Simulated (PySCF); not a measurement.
**MgNH2Cl (SMILES [NH2][Mg][Cl]) at 6 levels**

We compute a comparison of 6 runs (B3LYP/6-31G*, B3LYP/def2-SVPD, CAM-B3LYP/def2-SVPD, M06-2X/def2-SVPD, PBE0/def2-SVPD, wB97M-V/def2-SVPD) of MgNH2Cl. 

The results are computed with PySCF 2.14.0.

1 further run of the same task is left out (set aside as unsound or not needed).

**1. Starting point**

MgNH2Cl has 5 atoms, charge 0, and is taken as a singlet. As SMILES, `[NH2][Mg][Cl]`. The coordinates come from a PBE0-D4/def2-TZVP relaxation.

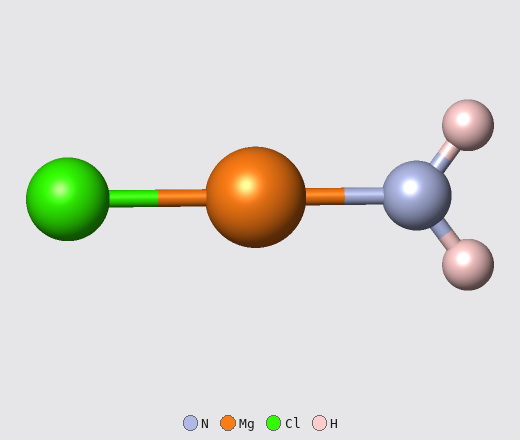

Viewed from a chosen angle; nitrogen light blue, magnesium orange, chlorine green, hydrogen pink.

**2. The energy at B3LYP/6-31G(d) (spherical functions) (run 1)**

Contents of job.py:

```python
from pyscf import gto, dft

molecule = gto.M(
    atom='''
N     -1.167284     1.029145    -0.840172
Mg     1.180134    -1.061648     0.789906
Cl     3.916079    -3.497505     2.689647
H     -1.488537     2.870683    -0.468841
H     -2.346095     0.520242    -2.248774
''',
    unit='bohr',
    verbose=4,
    basis='6-31g*',
    max_memory=1860,
    spin=0,
)

mf = dft.RKS(molecule)
mf.xc = 'b3lyp'
mf.conv_tol = 1e-10
mf.grids.level = 5
mf.kernel()
if not mf.converged:
    mf = mf.newton().run(mf.mo_coeff, mf.mo_occ)

e_tot = mf.e_tot
print(f'total energy: {e_tot:.8f} hartree')
```

Launch:

```bash
$ OMP_NUM_THREADS=1 python job.py
```

What it wrote:

```text
PySCF version 2.14.0

[INPUT] num. atoms = 5
[INPUT] num. electrons = 38
[INPUT] charge = 0
[INPUT] spin (= nelec alpha-beta = 2S) = 0
[INPUT] symmetry False subgroup None
[INPUT] Mole.unit = bohr
[INPUT] Symbol           X                Y                Z      unit          X                Y                Z       unit  Magmom
[INPUT]  1 N     -0.617700091472   0.544600080732  -0.444599875653 AA   -1.167284000000   1.029145000000  -0.840172000000 Bohr   0.0
[INPUT]  2 Mg     0.624500018632  -0.561799927619   0.418000253969 AA    1.180134000000  -1.061648000000   0.789906000000 Bohr   0.0
[INPUT]  3 Cl     2.072299762962  -1.850799941079   1.423299897819 AA    3.916079000000  -3.497505000000   2.689647000000 Bohr   0.0
[INPUT]  4 H     -0.787699858011   1.519100023375  -0.248099972745 AA   -1.488537000000   2.870683000000  -0.468841000000 Bohr   0.0
[INPUT]  5 H     -1.241500008653   0.275300210563  -1.189999953309 AA   -2.346095000000   0.520242000000  -2.248774000000 Bohr   0.0

nuclear repulsion = 105.039120339609
number of shells = 26
number of NR pGTOs = 137
number of NR cGTOs = 54
basis = 6-31g*
ecp = {}

******** <class 'pyscf.dft.rks.RKS'> ********
method = RKS
initial guess = minao
damping factor = 0
level_shift factor = 0
DIIS = <class 'pyscf.scf.diis.CDIIS'>
diis_start_cycle = 1
diis_space = 8
diis_damp = 0
SCF conv_tol = 1e-10
SCF conv_tol_grad = None
SCF max_cycles = 50
direct_scf = True
direct_scf_tol = 1e-13
XC library pyscf.dft.libxc version 7.0.0
    S. Lehtola, C. Steigemann, M. J.T. Oliveira, and M. A.L. Marques.,  SoftwareX 7, 1–5 (2018)
XC functionals = b3lyp
    P. J. Stephens, F. J. Devlin, C. F. Chabalowski, and M. J. Frisch.,  J. Phys. Chem. 98, 11623 (1994)
radial grids:
    Treutler-Ahlrichs [JCP 102, 346 (1995); DOI:10.1063/1.469408] (M4) radial grids

becke partition: Becke, JCP 88, 2547 (1988); DOI:10.1063/1.454033
pruning grids: <function nwchem_prune>
grids dens level: 5
symmetrized grids: False
atomic radii adjust function: <function treutler_atomic_radii_adjust>
small_rho_cutoff = 0
Set gradient conv threshold to 1e-05
Initial guess from minao.
tot grids = 173888
init E= -716.312257570326
  HOMO = -0.31096957900874  LUMO = -0.0989953015449223  gap/eV = 5.76811
cycle= 1 E= -716.208690634864  delta_E= 0.104  |g|= 0.65  |ddm|= 2.03
  HOMO = -0.0975786717379363  LUMO = -0.0279398407658746  gap/eV = 1.89497
cycle= 2 E= -715.941178083969  delta_E= 0.268  |g|= 1.19  |ddm|= 1.57
  HOMO = -0.2480014039308  LUMO = -0.052138632396832  gap/eV = 5.32970
cycle= 3 E= -716.314107746166  delta_E= -0.373  |g|= 0.133  |ddm|= 1.02
  HOMO = -0.223593800841407  LUMO = -0.051334044162334  gap/eV = 4.68743
cycle= 4 E= -716.319062727318  delta_E= -0.00495  |g|= 0.0404  |ddm|= 0.201
  HOMO = -0.222568161064489  LUMO = -0.0512166449906566  gap/eV = 4.66271
cycle= 5 E= -716.319581480717  delta_E= -0.000519  |g|= 0.00551  |ddm|= 0.0606
  HOMO = -0.222830814425376  LUMO = -0.0506168534635605  gap/eV = 4.68618
cycle= 6 E= -716.319589819957  delta_E= -8.34e-06  |g|= 0.0014  |ddm|= 0.00903
  HOMO = -0.223240359139907  LUMO = -0.0507135010472952  gap/eV = 4.69469
cycle= 7 E= -716.319590318586  delta_E= -4.99e-07  |g|= 0.000266  |ddm|= 0.00172
  HOMO = -0.223270379010683  LUMO = -0.0507095417810688  gap/eV = 4.69562
cycle= 8 E= -716.319590337206  delta_E= -1.86e-08  |g|= 2.47e-05  |ddm|= 0.000356
  HOMO = -0.223273256555401  LUMO = -0.0507101202832341  gap/eV = 4.69568
cycle= 9 E= -716.319590337368  delta_E= -1.62e-10  |g|= 1e-06  |ddm|= 2.53e-05
  HOMO = -0.223272997623631  LUMO = -0.0507099680179577  gap/eV = 4.69568
cycle= 10 E= -716.31959033737  delta_E= -1.82e-12  |g|= 1.25e-07  |ddm|= 3.07e-06
  HOMO = -0.223272963840316  LUMO = -0.0507099895884338  gap/eV = 4.69568
Extra cycle  E= -716.319590337369  delta_E= 4.55e-13  |g|= 1.29e-07  |ddm|= 3.69e-07
converged SCF energy = -716.319590337369
total energy: -716.31959034 hartree
```

Run time: 6.6 s. Hardware: 1 thread of Arm Neoverse V2, shared host; peak memory 0.3 GiB.

**3. A single-point energy at B3LYP/def2-SVPD (run 2)**

Contents of calc.py:

```python
from pyscf import gto, dft

mol = gto.Mole()
mol.atom = '''
N       -0.617700       0.544600      -0.444600
Mg       0.624500      -0.561800       0.418000
Cl       2.072300      -1.850800       1.423300
H       -0.787700       1.519100      -0.248100
H       -1.241500       0.275300      -1.190000
'''
mol.spin = 0
mol.basis = 'def2-svpd'
mol.max_memory = 1860
mol.verbose = 3
mol.build()

mf = dft.RKS(mol)
mf.xc = 'b3lyp'
mf.conv_tol = 1e-10
mf.grids.level = 5
mf.kernel()
if not mf.converged:
    mf = mf.newton().run(mf.mo_coeff, mf.mo_occ)

etot = mf.e_tot
print('E(%s) = %.9f' % ('B3LYP', etot))
```

Launch:

```bash
$ OMP_NUM_THREADS=1 python calc.py
```

What it wrote:

```text
converged SCF energy = -716.124917927726
E(B3LYP) = -716.124917928
```

Run time: 10 s. Hardware: 1 thread of Arm Neoverse V2, shared host; peak memory 0.41 GiB.

Runs 3 to 5 aren't shown in full; the table further down has their settings and results.

**4. A single-point energy at wB97M-V/def2-SVPD (run 6)**

Contents of calc.py:

```python
# [NH2][Mg][Cl]
from pyscf import gto, dft

mol = gto.Mole()
mol.atom = '''
N   -0.617700   0.544600  -0.444600
Mg   0.624500  -0.561800   0.418000
Cl   2.072300  -1.850800   1.423300
H   -0.787700   1.519100  -0.248100
H   -1.241500   0.275300  -1.190000
'''
mol.max_memory = 1860
mol.basis = 'def2-svpd'
mol.verbose = 3
mol.spin = 0
mol.build()

mf = dft.RKS(mol)
mf.xc = 'wb97m-v'
mf.grids.level = 5
mf.nlcgrids.level = 1
mf.conv_tol = 1e-10
mf.kernel()
if not mf.converged:
    mf = mf.newton().run(mf.mo_coeff, mf.mo_occ)

e_tot = mf.e_tot
print(f'total energy: {e_tot:.8f} hartree')
```

Launch:

```bash
$ OMP_NUM_THREADS=1 python calc.py
```

What it wrote:

```text
converged SCF energy = -716.034228336277
total energy: -716.03422834 hartree
```

Run time: 46 s. Hardware: 1 thread of Arm Neoverse V2, shared host; peak memory 0.46 GiB.

**5. All runs side by side**

| run | level | nlc grid | energy (Eh) | dipole moment (D) | HOMO energy (eV) | LUMO energy (eV) | wall time |
| --- | --- | --- | --- | --- | --- | --- | --- |
| 1 | B3LYP/6-31G* (spherical functions) | – | -716.319590 | 2.68 | -6.08 | -1.38 | 6.6 s |
| 2 | B3LYP/def2-SVPD | – | -716.124918 | 2.29 | -6.52 | -1.56 | 10 s |
| 3 | CAM-B3LYP/def2-SVPD | – | -716.077461 | 2.33 | -8.22 | -0.60 | 14 s |
| 4 | M06-2X/def2-SVPD | – | -716.032842 | 2.35 | -8.14 | -0.85 | 20 s |
| 5 | PBE0/def2-SVPD | – | -715.764016 | 2.31 | -6.73 | -1.27 | 10 s |
| 6 | wB97M-V/def2-SVPD | 1 | -716.034228 | 2.33 | -9.17 | -0.12 | 46 s |

**6. Results**

| quantity | value |
| --- | --- |
| run 6: total energy | -716.03423 Eh |
| run 6: dipole moment | 2.33 D |
| run 6: HOMO energy | -9.17 eV |
| run 6: LUMO energy | -0.12 eV |
| run 6: HOMO–LUMO gap | 9.05 eV |

What this shows: The dipole moment (its size) runs from 2.29 D (B3LYP/def2-SVPD) to 2.68 D (B3LYP/6-31G*). The HOMO–LUMO gap runs from 4.70 eV (B3LYP/6-31G*) to 9.05 eV (wB97M-V/def2-SVPD). The two ends differ in method and basis. Totals of different functionals can't be ranked against each other. All runs together took 1.8 min, the longest 46 s.
